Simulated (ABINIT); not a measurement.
**Quasiparticle gap of Mg2Si (Fm-3m) in ABINIT**

How does a plane-wave GW calculation on Mg2Si (Fm-3m) run from the first input to the gap?

Method: LDA and many-body steps on it, plane waves, in ABINIT 10.8.3.

**1. Set-up**

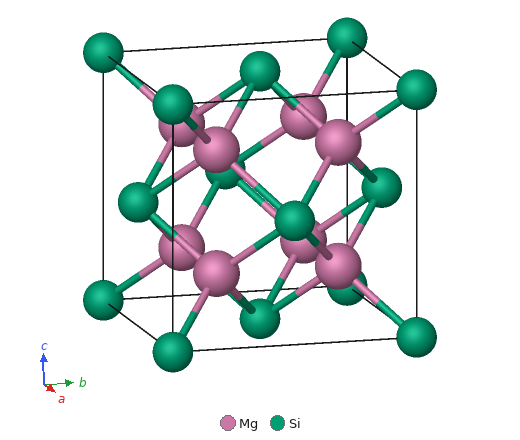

The cell as given, slightly off an axis (magnesium pink, silicon teal). This picture shows the conventional cell, with its axes. Some periodic images of atoms are drawn too.

Coordinates:

```cif
data_structure
_symmetry_space_group_name_H-M 'Fm-3m'
_symmetry_Int_Tables_number 225
_cell_length_a 6.3500
_cell_length_b 6.3500
_cell_length_c 6.3500
_cell_angle_alpha 90.000
_cell_angle_beta 90.000
_cell_angle_gamma 90.000
_cell_volume 256.05
loop_
_atom_site_label
_atom_site_type_symbol
_atom_site_symmetry_multiplicity
_atom_site_Wyckoff_symbol
_atom_site_fract_x
_atom_site_fract_y
_atom_site_fract_z
_atom_site_occupancy
Mg1 Mg 8 c 0.25000 0.75000 0.75000 1
Si1 Si 4 a 0.00000 0.00000 0.00000 1
```

The cell and positions come from the Crystallography Open Database and are kept as given unless a step says otherwise.

**2. Ground state**

This step: ABINIT 10.8.3; DFT, LDA, plane waves, norm-conserving pseudopotentials.

The ground-state density comes first.

File run.abi:

```
acell 3*1.0 Angstrom
rprim 
  -0.000000000000 3.175000000000 3.175000000000
  3.175000000000 -0.000000000000 3.175000000000
  3.175000000000 3.175000000000 -0.000000000000
ntypat 2
znucl 12 14
natom 3
typat 1 1 2
xred 
  0.250000000000 0.250000000000 0.250000000000
  0.750000000000 0.750000000000 0.750000000000
  0.000000000000 0.000000000000 0.000000000000
pp_dirpath "pseudos"
pseudos "Mg.upf, Si.upf"
ecut 38
ngkpt 6 6 6
nshiftk 1
shiftk 0 0 0
kptopt 1
chksymbreak 0
nband 17
occopt 1
tolvrs 1e-10
nstep 60
prtwf 0
indata_prefix "in"
outdata_prefix "out"
tmpdata_prefix "tmp"
```

Run with:

```
> OMP_NUM_THREADS=1 mpirun -n 4 abinit run.abi > log
```

Numbers of over 12 decimals in the logs are rounded to 6 here.

The program printed:

```text
.Version 10.8.3 of ABINIT. v10.8.2 released Aug 2026.

 Symmetries : space group Fm -3 m (#225); Bravais cF (face-center cubic)
================================================================================
 Values of the parameters that define the memory need of the present run
     intxc =       0    ionmov =       0      iscf =       7    lmnmax =       6
     lnmax =       6     mgfft =      48  mpssoang =       3    mqgrid =    3001
     natom =       3  nloc_mem =       1    nspden =       1   nspinor =       1
    nsppol =       1      nsym =      48    n1xccc =    2501    ntypat =       2
    occopt =       1   xclevel =       1
-    mband =          17        mffmem =           1         mkmem =           4
       mpw =        4852          nfft =      110592          nkpt =          16
================================================================================
  Rough estimation (10% accuracy) of disk space for files :
================================================================================

--------------------------------------------------------------------------------
------------- Echo of variables that govern the present computation ------------
--------------------------------------------------------------------------------
 -outvars: echo values of preprocessed input variables --------
            acell      1.8897261259E+00  1.8897261259E+00  1.8897261259E+00 Bohr

      chksymbreak           0
             ecut      3.80000000E+01 Hartree
-          fftalg         312

              ixc       -1012
              kpt      0.00000000E+00  0.00000000E+00  0.00000000E+00
                       1.66666667E-01  0.00000000E+00  0.00000000E+00
                       3.33333333E-01  0.00000000E+00  0.00000000E+00
                       5.00000000E-01  0.00000000E+00  0.00000000E+00
                       1.66666667E-01  1.66666667E-01  0.00000000E+00
                       3.33333333E-01  1.66666667E-01  0.00000000E+00
                       5.00000000E-01  1.66666667E-01  0.00000000E+00
                      -3.33333333E-01  1.66666667E-01  0.00000000E+00
                      -1.66666667E-01  1.66666667E-01  0.00000000E+00
   [... 5 further rows ...]
                      -3.33333333E-01  3.33333333E-01  1.66666667E-01
                      -3.33333333E-01  5.00000000E-01  1.66666667E-01
         kptrlatt        6    0    0      0    6    0      0    0    6
          kptrlen      5.09106738E+01
P           mkmem           4
            natom           3
            nband          17
            ngfft          48      48      48
             nkpt          16
            nstep          60
             nsym          48
           ntypat           2
              occ      2.000000  2.000000  2.000000  2.000000  2.000000  2.000000
                       2.000000  2.000000  2.000000  2.000000  2.000000  2.000000
                       0.000000  0.000000  0.000000  0.000000  0.000000
            prtwf           0
            rprim     -0.0000000000E+00  3.1750000000E+00  3.1750000000E+00
[...]
spgroup         225

           tolvrs      1.00000000E-10

             xred      2.5000000000E-01  2.5000000000E-01  2.5000000000E-01
[...]
znucl       12.00000   14.00000

================================================================================

 chkinp: Checking input parameters for consistency.

================================================================================
== DATASET  1 ==================================================================
-   mpi_nproc: 4, omp_nthreads: 1 (-1 if OMP is not activated)

--- !DatasetInfo
iteration_state: {dtset: 1, }
dimensions: {natom: 3, nkpt: 16, mband: 17, nsppol: 1, nspinor: 1, nspden: 1, mpw: 4852, }
cutoff_energies: {ecut:  38.0, pawecutdg:  -1.0, }
electrons: {nelect:   2.40000000E+01, charge:   0.00000000E+00, occopt:   1.00000000E+00, tsmear:   1.00000000E-02, }

 Real(R)+Recip(G) space primitive vectors, cartesian coordinates (Bohr,Bohr^-1):
 R(1)=  0.0000000  5.9998804  5.9998804  G(1)= -0.0833350  0.0833350  0.0833350
 R(2)=  5.9998804  0.0000000  5.9998804  G(2)=  0.0833350 -0.0833350  0.0833350
 R(3)=  5.9998804  5.9998804  0.0000000  G(3)=  0.0833350  0.0833350 -0.0833350
 Unit cell volume ucvol=  4.3197418E+02 bohr^3
 Angles (23,13,12)=  6.00000000E+01  6.00000000E+01  6.00000000E+01 degrees

 getcut: wavevector=  0.0000  0.0000  0.0000  ngfft=  48  48  48
         ecut(hartree)=     38.000   => boxcut(ratio)=   2.03858

--- Pseudopotential description ------------------------------------------------
- Mg Generated using ONCVPSP code by D. R. Hamann
- 12.00000  10.00000  180309                  znucl, zion, pspdat
12 -1012 1 -1 1510                            pspcod,pspxc,lmax,lloc,mmax
     nproj     2     2     0
  pspatm : epsatm=    9.23542517
         --- l  ekb(1:nproj) -->
[...]
pspatm: atomic psp has been read  and splines computed

- Si Generated using ONCVPSP code by D. R. Hamann
- 14.00000   4.00000  180309                  znucl, zion, pspdat
12 -1012 2 -1 1510                            pspcod,pspxc,lmax,lloc,mmax
     nproj     2     2     2
  pspatm : epsatm=    6.67003958
         --- l  ekb(1:nproj) -->
[...]
pspatm: atomic psp has been read  and splines computed

   6.03381358E+02                                ecore*ucvol(ha*bohr**3)
--------------------------------------------------------------------------------

_setup2: Arith. and geom. avg. npw (full set) are    4834.755    4834.745

================================================================================

--- !BeginCycle
iteration_state: {dtset: 1, }
solver: {iscf: 7, nstep: 60, nline: 4, wfoptalg: 0, }
tolerances: {tolvrs: 1.00E-10, }

     iter   Etot(hartree)      deltaE(h)  residm     vres2
 ETOT  1  -122.74967293536    -1.227E+02 2.287E-01 2.368E+02
 ETOT  2  -122.83832511976    -8.865E-02 7.790E-03 2.607E+00
 ETOT  3  -122.83866906125    -3.439E-04 1.057E-03 7.985E-02
 ETOT  4  -122.83867795512    -8.894E-06 1.941E-04 1.214E-02
 ETOT  5  -122.83867930859    -1.353E-06 1.080E-04 8.765E-04
 ETOT  6  -122.83867938407    -7.548E-08 4.510E-05 1.527E-05
 ETOT  7  -122.83867938695    -2.882E-09 3.444E-05 2.852E-07
 ETOT  8  -122.83867938704    -8.606E-11 3.728E-05 1.236E-09
 ETOT  9  -122.83867938704    -7.532E-13 2.664E-05 1.435E-11

 At SCF step    9       vres2   =  1.44E-11 < tolvrs=  1.00E-10 =>converged.

 Cartesian components of stress tensor (hartree/bohr^3)
  sigma(1 1)=  9.82058093E-05  sigma(3 2)=  0.00000000E+00
  sigma(2 2)=  9.82058093E-05  sigma(3 1)=  0.00000000E+00
  sigma(3 3)=  9.82058093E-05  sigma(2 1)=  0.00000000E+00

--- !ResultsGS
iteration_state: {dtset: 1, }
comment   : Summary of ground state results
lattice_vectors:
- [ -0.0000000,   5.9998804,   5.9998804, ]
- [  5.9998804,  -0.0000000,   5.9998804, ]
- [  5.9998804,   5.9998804,  -0.0000000, ]
lattice_lengths: [   8.48511,    8.48511,    8.48511, ]
lattice_angles: [ 60.000,  60.000,  60.000, ] # degrees, (23, 13, 12)
lattice_volume:   4.3197418E+02
convergence: {deltae: -7.532E-13, res2:  1.435E-11, residm:  2.664E-05, diffor: null, }
etotal    :  -1.22838679E+02
entropy   :   0.00000000E+00
fermie    :   1.51242245E-01
cartesian_stress_tensor: # hartree/bohr^3
- [  9.82058093E-05,   0.00000000E+00,   0.00000000E+00, ]
- [  0.00000000E+00,   9.82058093E-05,   0.00000000E+00, ]
- [  0.00000000E+00,   0.00000000E+00,   9.82058093E-05, ]
pressure_GPa:  -2.8893E+00
xred      :
- [  2.5000E-01,   2.5000E-01,   2.5000E-01, Mg]
- [  7.5000E-01,   7.5000E-01,   7.5000E-01, Mg]
- [  0.0000E+00,   0.0000E+00,   0.0000E+00, Si]
cartesian_forces: # hartree/bohr
- [ -0.00000000E+00,  -0.00000000E+00,  -0.00000000E+00, ]
- [ -0.00000000E+00,  -0.00000000E+00,  -0.00000000E+00, ]
- [ -0.00000000E+00,  -0.00000000E+00,  -0.00000000E+00, ]
force_length_stats: {min:   0.00000000E+00, max:   0.00000000E+00, mean:   0.00000000E+00, }

 Integrated electronic density in atomic spheres:
 ------------------------------------------------
 Atom  Sphere_radius  Integrated_density
[...]
2        2.00000          8.30976711
    3        2.00000          1.75481209
================================================================================

 ----iterations are completed or convergence reached----

 Mean square residual over all n,k,spin=   13.321E-08; max=  26.641E-06
 reduced coordinates (array xred) for    3 atoms
       0.250000000000      0.250000000000      0.250000000000
       0.750000000000      0.750000000000      0.750000000000
       0.000000000000      0.000000000000      0.000000000000
 rms dE/dt=  0.0000E+00; max dE/dt=  0.0000E+00; dE/dt below (all hartree)
    1       0.000000000000      0.000000000000      0.000000000000
    2       0.000000000000      0.000000000000      0.000000000000
    3       0.000000000000      0.000000000000      0.000000000000

 cartesian coordinates (angstrom) at end:
    1      1.587500     1.587500     1.587500
    2      4.762500     4.762500     4.762500
    3      0.000000     0.000000     0.000000

 cartesian forces (hartree/bohr) at end:
    1     -0.000000    -0.000000    -0.000000
    2     -0.000000    -0.000000    -0.000000
    3     -0.000000    -0.000000    -0.000000
 frms,max,avg= 0.0000000E+00 0.0000000E+00   0.000E+00  0.000E+00  0.000E+00 h/b

 cartesian forces (eV/Angstrom) at end:
    1     -0.000000    -0.000000    -0.000000
    2     -0.000000    -0.000000    -0.000000
    3     -0.000000    -0.000000    -0.000000
 frms,max,avg= 0.0000000E+00 0.0000000E+00   0.000E+00  0.000E+00  0.000E+00 e/A
 length scales=  1.889726125908  1.889726125908  1.889726125908 bohr
              =  1.000000000000  1.000000000000  1.000000000000 angstroms
 prteigrs : about to open file out_EIG
 Fermi (or HOMO) energy (hartree) =   0.15124   Average Vxc (hartree)=  -0.33530
 Eigenvalues (hartree) for nkpt=  16  k points:
 kpt#   1, nband= 17, wtk=  0.00463, kpt=  0.0000  0.0000  0.0000 (reduced coord)
  -2.61725   -2.61713   -1.42045   -1.42045   -1.42045   -1.41991   -1.41991   -1.41991
  -0.18449    0.15124    0.15124    0.15124    0.21421    0.24327    0.24327    0.24327
   0.35997
 prteigrs : prtvol=0 or 1, do not print more k-points.

--- !EnergyTerms
iteration_state     : {dtset: 1, }
comment             : Components of total free energy in Hartree
kinetic             :  6.91342167961719E+01
hartree             :  4.60548493952143E+01
xc                  : -1.69258740825852E+01
Ewald energy        : -5.56922155105873E+01
psp_core            :  1.39679959885084E+00
local_psp           : -1.31123696833567E+02
non_local_psp       : -3.56827587505350E+01
total_energy        : -1.22838679387037E+02
total_energy_eV     : -3.34261075074689E+03
band_energy         : -2.73982894186019E+01

 Cartesian components of stress tensor (hartree/bohr^3)
  sigma(1 1)=  9.82058093E-05  sigma(3 2)=  0.00000000E+00
  sigma(2 2)=  9.82058093E-05  sigma(3 1)=  0.00000000E+00
  sigma(3 3)=  9.82058093E-05  sigma(2 1)=  0.00000000E+00

-Cartesian components of stress tensor (GPa)         [Pressure= -2.8893E+00 GPa]
- sigma(1 1)=  2.88931466E+00  sigma(3 2)=  0.00000000E+00
- sigma(2 2)=  2.88931466E+00  sigma(3 1)=  0.00000000E+00
- sigma(3 3)=  2.88931466E+00  sigma(2 1)=  0.00000000E+00

== END DATASET(S) ==============================================================
================================================================================

 -outvars: echo values of variables after computation  --------
           etotal     -1.2283867939E+02
            nband          17
             nkpt          16
          spgroup         225
 [... the other variables as echoed above ...]

 Calculation completed.
```

The job ended after 11 s (4 MPI ranks of Arm Neoverse V1, shared host; peak memory 0.34 GiB).

This step gave:

```yaml
total_energy: -3342.6108 eV
gap: 0.1581 eV
k_of_the_valence_top: 0, 0, 0
k_of_the_conduction_bottom: 0.5, 0.5, 0
least_direct_gap: 1.714 eV
pressure: -2.889 GPa
```

The gap is indirect, with the least direct gap 1.56 eV higher.

The cutoff was set for levels, not for stress, so the pressure can be off by some GPa.

[end of part 1 of 3]

[Paths, hosts, dates, memory and timing lines, banners, echoed tables and standing remarks are left out of the program output.]

[Logs are printed without paths, hosts, clocks, repeated set-up lines and the standing remarks that a program may print on its own settings, such as how far it seeks lower states.]

[Runs of the session that timed out or met a known fault of the program may be left out.]

[Hosts, paths, dates, database ids (printed as entryN), source tags and the programs' standing remarks are cut or masked in the printed files.]

[G0W0 gaps are taken among the corrected bands and points alone; a level outside them can change the order at an edge.]

[Where the unnamed code stands beside ABINIT at settings called matched, ABINIT's density can come from a denser mesh and the files from another edition; pairs whose starting gaps differed by over 0.03 eV were left out, so agreement reads better than it is.]
